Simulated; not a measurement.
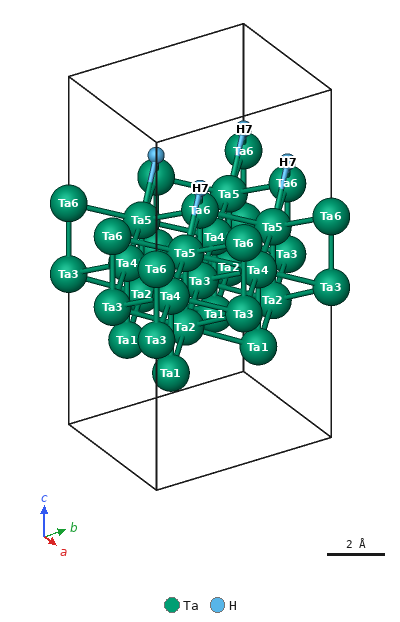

*The structure (ball-and-stick view of the 2 × 2 repeat of the cell, with the vacuum cut short, seen slightly off an axis; atoms are numbered from 1 in the order of the input).*

**Single-point calculation, with input and output: Ta6H**

- system: Ta6H (slab, 7 atoms in the cell)
- method: DFT, PBE, plane waves, PAW, PAW set soft_1, no spin polarisation

The structure derives from an entry of the Crystallography Open Database. Figures and captions count atoms from 1; the log counts them from 0 in places.

The input:
```yaml
crystal:
  lattice:
    - [4.6937283341, 0.0, 0.0]
    - [-2.346864167, 4.0648879758, 0.0]
    - [0.0, 0.0, 19.9881921123]
  atoms:
    - { symbol: Ta, position: [0.6666666667, 0.3333333333, 0.2001181486] }
    - { symbol: Ta, position: [0.3333333333, 0.6666666667, 0.2480516124] }
    - { symbol: Ta, position: [0.0, 0.0, 0.2959850763] }
    - { symbol: Ta, position: [0.6666666667, 0.3333333333, 0.3401842451] }
    - { symbol: Ta, position: [0.3333333333, 0.6666666667, 0.3819724402] }
    - { symbol: Ta, position: [0.0, 0.0, 0.4246603227] }
    - { symbol: H, position: [0.2222222222, 0.8888888889, 0.4826422221] }
kpoints:
  mp_grid: { grid: [6, 6, 1] }
hamiltonian:
  xc: pbe
  pseudopotentials: { kind: paw, paw: { folder: soft_1 } }
scf:
  occupations: { method: tetrahedron }
output:
  forces: true
  eigenvalues: true
efield:
  axis: 3
  dipole_correction: true
  ramp_width: 0.04
```

Run on 1 thread of Arm Neoverse V2, 24 GiB of memory available, shared host.

Run as:
```bash
dft run input.yaml --threads 1 --pin off --max-ram 3072MiB --backend cpu --events-out ev --progress --plain --runs-dir out
```

The program's output:
```
Warning: output.forces, output.stress, relax.cell or npt_langevin: where a Kohn–Sham band that disperses or a degenerate level is filled in part under the method tetrahedron, the forces or the stress that this run publishes need not agree with its energy (scf.occupations.method in the input reference, under Limitations); prefer a smearing scheme for the forces or the stress
band count auto-derived: 49 (N_el = 79.0; filled up to band 40; 48 by the electrons, moments and atoms)
Engine: dft, aarch64-unknown-linux-gnu
Pseudopotentials: kind: paw
Pseudopotential: Ta, paw, valence charge 13, recommended cutoff 420 eV (normal), [file]
Pseudopotential: H, paw, valence charge 1, recommended cutoff 420 eV (normal), [file]
Functional definition: PBE
  parameter kappa = 0.804
  parameter beta = 0.06672455060314922
  exchange = pbe_x(kappa = kappa, mu = beta*pi^2/3)
  correlation = pbe_c(beta = beta)
Crystal: 7 atoms, lattice volume = 381.364 Å³
Basis set: ecut = 420 eV, 7417 PW (Γ), exchange–correlation on 64×64×270 points (8 copies of the dense FFT grid, shifted against one another)
Bands: 49, of which v1, the nominal top of the filled ones, is band 40 counted from 1 (39 counted from 0)
Symmetry: 1 space group operations
Space group: P1 (ITA 1), of the structure as read, at distance tolerance 7.3e-5 Å
k-points: 20 of 36 (time reversal used)
Non-local potential: Ta, projectors of the file, l = 0: 3, l = 1: 2, l = 2: 2, l = 3: 1
Non-local potential: H, projectors of the file, l = 0: 2, l = 1: 1
PAW form: soft (Blöchl's): semilocal exchange-correlation on the pseudo side does not see the compensation charge
PAW one-centre angular grid: Ta, 590 points (default); XC on 64 Gauss nodes
PAW one-centre angular grid: H, 110 points (default); XC on 64 Gauss nodes
Initial density: superposition of atomic densities (neutral atoms: chi_scale 0, normalization atom)
Initial wavefunctions: pseudopotential atomic-orbital guess
Functional: x = pbe(κ = 0.804, μ = 0.2195149727645171), c = pbe(β = 0.06672455060314922)
SCF iter   1: F=—  HF=-59614.524188 eV  |F-HF|=—  |Δ(HF+E_count)|=         —  Δρ=4.27e-2  dr2=5.45e1  ethr=3.10e-3  p=-0.000 e·Å  D=-2.65e-6 V/Å  ΔV_dip=0.00 eV  dr2_dipole=6.25e0  V_vac-E_F(+/−)=7.12/7.12 eV  ⟨swp⟩=10.2  Hψ=4969  notcnv=0  defer=1
efield: sawtooth ramp at fractional position 0.8214 (placed from the atoms, in the widest stretch of the axis that holds none; the zero of the levels goes with the place), width 0.0400; the density the first Hamiltonian is built on has a dipole p = -0.000 e·Å; the dipole correction subtracts the counter field D = -2.65e-6 V/Å, which shifts the + side's vacuum level by +0.00 eV against the − side's; the planar-averaged density in the ramp window peaks in size at 2.0e-6 e/Å³
preconditioner: auto → none  [metal: no gap  n_scr=66 (ndim 8)  ℏωp=10.6 eV  f_vac=0.575  sad-step TF]
SCF iter   2: F=—  HF=-59611.028956 eV  |F-HF|=—  |Δ(HF+E_count)|=    3.50e0  Δρ=2.73e-2  dr2=1.30e1  ethr=3.10e-3  p=-0.000 e·Å  D=-3.21e-5 V/Å  ΔV_dip=0.00 eV  dr2_dipole=7.03e-1  V_vac-E_F(+/−)=7.26/7.26 eV  ⟨swp⟩=3.6  Hψ=2061  notcnv=0  defer=71  κ⁻¹=1.0e0(r=1)
SCF iter   3: F=—  HF=-59629.543070 eV  |F-HF|=—  |Δ(HF+E_count)|=    1.85e1  Δρ=8.69e-2  dr2=5.63e2  ethr=3.10e-3  p=0.338 e·Å  D=1.60e-1 V/Å  ΔV_dip=-3.20 eV  dr2_dipole=2.04e2  V_vac-E_F(+/−)=-0.26/2.94 eV  ⟨swp⟩=12.7  Hψ=5423  notcnv=0  defer=70  κ⁻¹=4.6e-2(r=2)
SCF iter   4: F=—  HF=-59610.765944 eV  |F-HF|=—  |Δ(HF+E_count)|=    1.88e1  Δρ=2.74e-2  dr2=5.65e1  ethr=3.10e-3  p=-0.489 e·Å  D=-2.32e-1 V/Å  ΔV_dip=4.64 eV  dr2_dipole=2.48e1  V_vac-E_F(+/−)=6.75/2.11 eV  ⟨swp⟩=8.5  Hψ=3787  notcnv=0  defer=73  κ⁻¹=5.5e-3(r=3)
SCF iter   5: F=—  HF=-59608.959675 eV  |F-HF|=—  |Δ(HF+E_count)|=    1.81e0  Δρ=1.05e-2  dr2=3.83e0  ethr=3.10e-3  p=-0.192 e·Å  D=-9.10e-2 V/Å  ΔV_dip=1.82 eV  dr2_dipole=2.60e-1  V_vac-E_F(+/−)=6.60/4.79 eV  ⟨swp⟩=6.0  Hψ=2253  notcnv=0  defer=84  κ⁻¹=3.7e-4(r=4)
SCF iter   6: F=—  HF=-59608.677970 eV  |F-HF|=—  |Δ(HF+E_count)|=   2.82e-1  Δρ=5.80e-3  dr2=6.29e-1  ethr=3.10e-3  p=-0.165 e·Å  D=-7.83e-2 V/Å  ΔV_dip=1.56 eV  dr2_dipole=3.62e-6  V_vac-E_F(+/−)=5.90/4.34 eV  ⟨swp⟩=2.2  Hψ=1263  notcnv=0  defer=81  κ⁻¹=8.6e-5(r=5)
SCF iter   7: F=—  HF=-59608.594858 eV  |F-HF|=—  |Δ(HF+E_count)|=   8.31e-2  Δρ=3.45e-3  dr2=1.92e-1  ethr=7.96e-4  p=-0.168 e·Å  D=-7.95e-2 V/Å  ΔV_dip=1.59 eV  dr2_dipole=3.15e-2  V_vac-E_F(+/−)=5.44/3.85 eV  ⟨swp⟩=4.0  Hψ=1475  notcnv=0  defer=79  κ⁻¹=2.0e-5(r=6)
SCF iter   8: F=—  HF=-59608.576513 eV  |F-HF|=—  |Δ(HF+E_count)|=   1.83e-2  Δρ=2.18e-3  dr2=4.97e-2  ethr=2.43e-4  p=-0.140 e·Å  D=-6.66e-2 V/Å  ΔV_dip=1.33 eV  dr2_dipole=1.94e-4  V_vac-E_F(+/−)=4.86/3.53 eV  ⟨swp⟩=2.9  Hψ=1392  notcnv=0  defer=77  κ⁻¹=1.8e-5(r=7)
SCF iter   9: F=—  HF=-59608.573172 eV  |F-HF|=—  |Δ(HF+E_count)|=   3.34e-3  Δρ=1.41e-3  dr2=2.26e-2  ethr=6.29e-5  p=-0.123 e·Å  D=-5.85e-2 V/Å  ΔV_dip=1.17 eV  dr2_dipole=1.47e-4  V_vac-E_F(+/−)=4.66/3.49 eV  ⟨swp⟩=3.4  Hψ=1389  notcnv=0  defer=79  κ⁻¹=4.0e-6(r=8)
SCF iter  10: F=—  HF=-59608.571179 eV  |F-HF|=—  |Δ(HF+E_count)|=   1.99e-3  Δρ=3.61e-4  dr2=1.75e-3  ethr=2.86e-5  p=-0.104 e·Å  D=-4.96e-2 V/Å  ΔV_dip=0.99 eV  dr2_dipole=1.50e-4  V_vac-E_F(+/−)=4.44/3.45 eV  ⟨swp⟩=2.5  Hψ=1349  notcnv=0  defer=76  κ⁻¹=8.3e-7(r=8)
SCF iter  11: F=—  HF=-59608.571220 eV  |F-HF|=—  |Δ(HF+E_count)|=   4.11e-5  Δρ=2.92e-4  dr2=8.36e-4  ethr=2.21e-6  p=-0.107 e·Å  D=-5.08e-2 V/Å  ΔV_dip=1.02 eV  dr2_dipole=2.66e-5  V_vac-E_F(+/−)=4.45/3.44 eV  ⟨swp⟩=3.7  Hψ=1609  notcnv=0  defer=78  κ⁻¹=1.0e-6(r=8)
SCF iter  12: F=—  HF=-59608.571120 eV  |F-HF|=—  |Δ(HF+E_count)|=   1.00e-4  Δρ=1.08e-4  dr2=2.13e-4  ethr=1.06e-6  p=-0.103 e·Å  D=-4.89e-2 V/Å  ΔV_dip=0.98 eV  dr2_dipole=2.55e-5  V_vac-E_F(+/−)=4.41/3.43 eV  ⟨swp⟩=2.7  Hψ=1356  notcnv=0  defer=76  κ⁻¹=7.9e-7(r=8)
SCF iter  13: F=—  HF=-59608.571142 eV  |F-HF|=—  |Δ(HF+E_count)|=   2.18e-5  Δρ=5.44e-5  dr2=2.90e-5  ethr=2.70e-7  p=-0.102 e·Å  D=-4.84e-2 V/Å  ΔV_dip=0.97 eV  dr2_dipole=1.48e-6  V_vac-E_F(+/−)=4.40/3.43 eV  ⟨swp⟩=2.5  Hψ=1329  notcnv=0  defer=77  κ⁻¹=1.2e-5(r=8)
SCF iter  14: F=—  HF=-59608.571415 eV  |F-HF|=—  |Δ(HF+E_count)|=   2.74e-4  Δρ=1.82e-5  dr2=1.20e-5  ethr=3.67e-8  p=-0.102 e·Å  D=-4.84e-2 V/Å  ΔV_dip=0.97 eV  dr2_dipole=4.48e-6  V_vac-E_F(+/−)=4.40/3.43 eV  ⟨swp⟩=3.5  Hψ=1508  notcnv=0  defer=77  κ⁻¹=3.7e-5(r=8)
SCF iter  15: F=—  HF=-59608.571416 eV  |F-HF|=—  |Δ(HF+E_count)|=   3.25e-7  Δρ=1.36e-5  dr2=1.02e-5  ethr=1.52e-8  p=-0.102 e·Å  D=-4.83e-2 V/Å  ΔV_dip=0.96 eV  dr2_dipole=3.99e-6  V_vac-E_F(+/−)=4.40/3.43 eV  ⟨swp⟩=3.0  Hψ=1265  notcnv=0  defer=77  κ⁻¹=5.8e-6(r=8)
SCF iter  16: F=—  HF=-59608.571414 eV  |F-HF|=—  |Δ(HF+E_count)|=   1.81e-6  Δρ=4.28e-6  dr2=3.30e-7  ethr=1.30e-8  p=-0.102 e·Å  D=-4.83e-2 V/Å  ΔV_dip=0.97 eV  dr2_dipole=6.70e-8  V_vac-E_F(+/−)=4.40/3.43 eV  ⟨swp⟩=2.0  Hψ=999  notcnv=0  defer=76  κ⁻¹=3.6e-6(r=8)
SCF iter  17: F=-59608.571414 eV  HF=-59608.571414 eV  |F-HF|=1.50e-8  |Δ(HF+E_count)|=   2.40e-7  Δρ=1.60e-6  dr2=1.14e-8  ethr=1.27e-10  p=-0.102 e·Å  D=-4.83e-2 V/Å  ΔV_dip=0.97 eV  dr2_dipole=3.54e-10  V_vac-E_F(+/−)=4.40/3.43 eV  ⟨swp⟩=16.9  Hψ=4938  notcnv=0
SCF 1 converged in 17 iterations: F = -59608.571414 eV  dr2 = 1.14e-8
  greatest PAW one-centre occupation: 0.999 electrons in one spin orbital (limit 2), on the Ta atom at site 3 (counted from 0), in its partial waves of l = 0
```

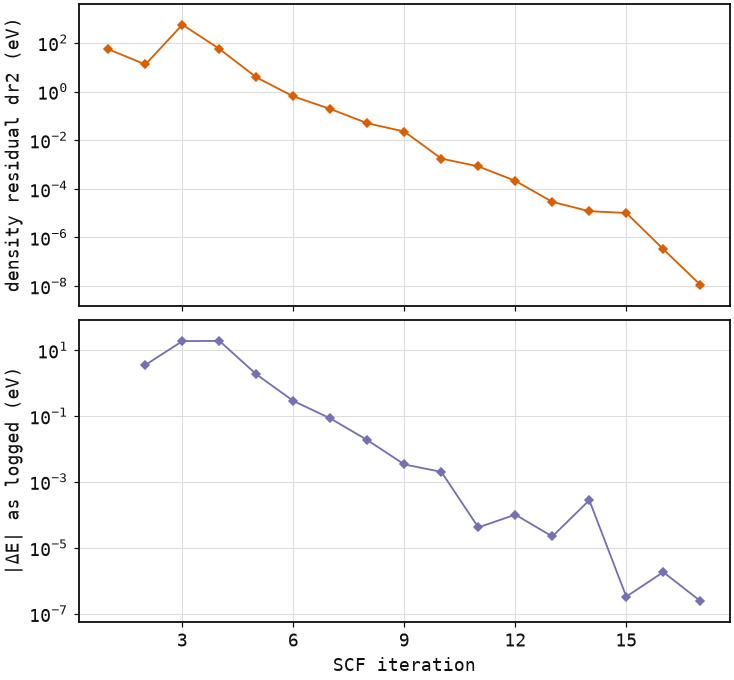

*Convergence of the self-consistent field: density residual dr2 and size of the energy change against the SCF iteration.*

The residual comes down, with one marked jump up, by a factor of about 40, at step 3.

```
SCF converged after 17 iterations
Stability not checked: this state was not tested for a lower state beside it, because cold or Methfessel-Paxton smearing, or corrected tetrahedra, fill the levels in a way that the test cannot read (fill_not_monotonic; see scf.lower_state_search)
Free energy (F): -59608.571414 eV
Harris-Foulkes:  -59608.571414 eV  (|F-HF|=1.50e-8)
Internal energy: -59608.571414 eV  (E = F + TS)
E sigma→0 (E₀):  -59608.571414 eV
Fermi energy:    2.623184 eV
Dipole field:    D = -0.048314 V/Å  (p = -0.101825 e·Å, saw-weighted, corrected)
Work function:   Φ+ = 4.3967 eV   Φ− = 3.4310 eV
Levels:          The Fermi level and band energies are counted from a zero that moves with the ramp; work functions are not
--- Per-component energies (eV) ---
  E_band       = -1886.670611
  E_kinetic    = 2367.725278
  E_local      = -54855.439260  (includes V_loc(G=0)·N_el)
  E_nonlocal   = -65.074551
  E_hartree    = 26344.555584
  E_xc         = -1929.044478
  E_vxc        = -1403.375421  (∫ρ·V_xc dr)
  E_paw        = -49827.540529  (= ΣΔE_a)
  E_vpaw       = -617.791948  (= ΣTr[D̂ρ^β])
  E_aug_tail   = -0.000372  (compensation charges beyond the density's cutoff)
  E_efield     = 0.002460  (sawtooth field / dipole correction)
  E_vefield    = -1.833567  (∫n·V_field dr)
  E_ewald      = 18356.244454
  E_smearing   = -0.000000  (= −TS)
  E_closure    = 0.000000  (closes the sum)
  Σ components = -59608.571414   (vs F -59608.571414, Δ=0.00e0)
--- Forces (eV/Å), atoms counted from 1 ---
  atom   1  Ta     0.05187558    -0.03764655     1.80648117
  atom   2  Ta    -0.04266829     0.01905307    -0.34409820
  atom   3  Ta    -0.00017568    -0.01647489    -2.04174467
  atom   4  Ta    -0.21243007     0.24933272    -0.35893708
  atom   5  Ta    -0.73918179     0.38228659     1.12743508
  atom   6  Ta    -0.14577238     0.16439247    -0.17883691
  atom   7  H      1.08838645    -0.76095255    -0.01034241
  max |Σ_I F_I| component: 4.30e-5 eV/Å
--- Band table (eV; the first three rows and the last of 20) ---
  k-point 0: bands = ["-65.2937", "-64.8842", "-64.7365", "-64.6403", "-64.4457", "-64.3779", "-32.0180", "-31.8655", "-31.7356", "-31.7337", "-31.5405", "-31.5332", "-31.4991", "-31.4880", "-31.3669", "-31.1974", "-31.1951", "-31.1573", "-30.8446", "-30.7764", "-30.7671", "-30.6616", "-30.6486", "-30.6385", "-4.5307", "-2.3108", "-0.9625", "-0.7431", "-0.2781", "0.7678", "0.7916", "0.9907", "1.2143", "1.3098", "1.3222", "1.6031", "1.8019", "1.9903", "2.2954", "2.3505", "2.8231", "2.9288", "2.9520", "3.9350", "4.9452", "4.9466", "5.0033", "5.2582", "5.9005"]
  k-point 1: bands = ["-65.2933", "-64.8826", "-64.7327", "-64.6427", "-64.4479", "-64.3792", "-32.0249", "-31.8806", "-31.7617", "-31.7427", "-31.6178", "-31.5876", "-31.4415", "-31.4057", "-31.3515", "-31.1900", "-31.1668", "-31.1026", "-30.8583", "-30.7778", "-30.7607", "-30.7079", "-30.6559", "-30.6320", "-4.1624", "-2.1518", "-0.8791", "-0.6046", "-0.3269", "0.2634", "0.5538", "0.8304", "0.9137", "1.2990", "1.4412", "1.8948", "1.9169", "2.2127", "2.4630", "2.5459", "2.8770", "3.0035", "3.2965", "3.9439", "4.5717", "4.7985", "5.0193", "5.1094", "5.7701"]
  k-point 2: bands = ["-65.2927", "-64.8795", "-64.7241", "-64.6483", "-64.4524", "-64.3819", "-32.0402", "-31.9149", "-31.8210", "-31.7311", "-31.6704", "-31.5779", "-31.4702", "-31.3593", "-31.2631", "-31.1736", "-31.1000", "-31.0432", "-30.9266", "-30.8018", "-30.7649", "-30.7321", "-30.6539", "-30.6187", "-3.1767", "-1.8002", "-0.9492", "-0.7982", "-0.3456", "0.0382", "0.4648", "0.8294", "0.9013", "1.2377", "1.4744", "1.7778", "1.9042", "2.1661", "2.5056", "2.7038", "3.2012", "3.3034", "3.4297", "3.7782", "4.2487", "4.4771", "5.0055", "5.1718", "5.2788"]
  k-point 19: bands = ["-65.2924", "-64.8780", "-64.7190", "-64.6517", "-64.4548", "-64.3832", "-32.0516", "-31.9340", "-31.8513", "-31.7175", "-31.6895", "-31.5453", "-31.4503", "-31.3612", "-31.2489", "-31.1839", "-31.0639", "-31.0441", "-30.9412", "-30.8277", "-30.7591", "-30.7360", "-30.6451", "-30.6109", "-1.8465", "-1.7455", "-1.5927", "-1.0811", "-0.4960", "0.2729", "0.7483", "0.9611", "0.9748", "1.1019", "1.2801", "1.4867", "1.7924", "1.9021", "2.4194", "2.5599", "2.9401", "3.2319", "3.7362", "3.8376", "4.2897", "4.6442", "4.8316", "5.2429", "5.5843"]
```

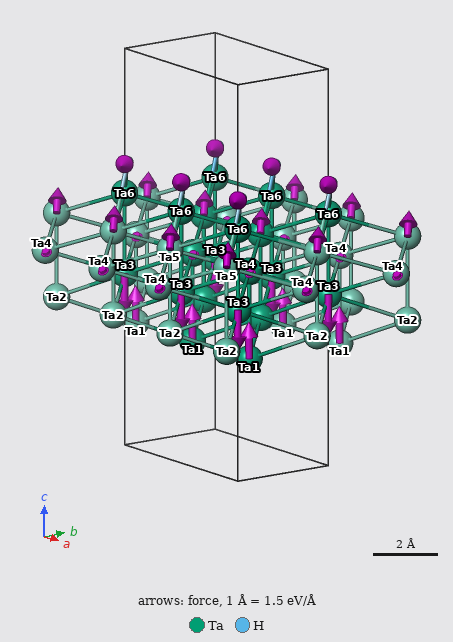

*Forces on the atoms as pink arrows (ball-and-stick view of the 2 × 1 repeat of the cell, with the vacuum cut short, seen slightly off an axis; neighbours outside the cell are drawn fainter; atoms are numbered from 1 in the order of the input).*

The largest act on Ta3 (2.04 eV/Å); Ta1 (1.81 eV/Å); Ta5 (1.40 eV/Å); H7 (1.33 eV/Å). The geometry is not a stationary point of this energy.

Results in brief:

```json
{"quantity": "outcome", "value": "converged"}
{"quantity": "electrons treated", "value": "79"}
{"quantity": "free energy", "value": "−59608.5714 eV"}
{"quantity": "Fermi energy", "value": "2.623 eV"}
{"quantity": "gap on the k-point mesh", "value": "none (metallic)"}
{"quantity": "largest force (length of the vector)", "value": "2.042 eV/Å"}
{"quantity": "wall time", "value": "57 s"}
{"quantity": "peak memory", "value": "0.57 GiB"}
```

Notes:

Settings chosen away from the usual ones: scf.occupations.width removed; scf.occupations.method set to tetrahedron (from gaussian); basis.ecutwfc removed. Notes on the run: forces and stress from tetrahedron occupations may miss the slope of the energy. Spin–orbit coupling is left out, which matters for Ta.
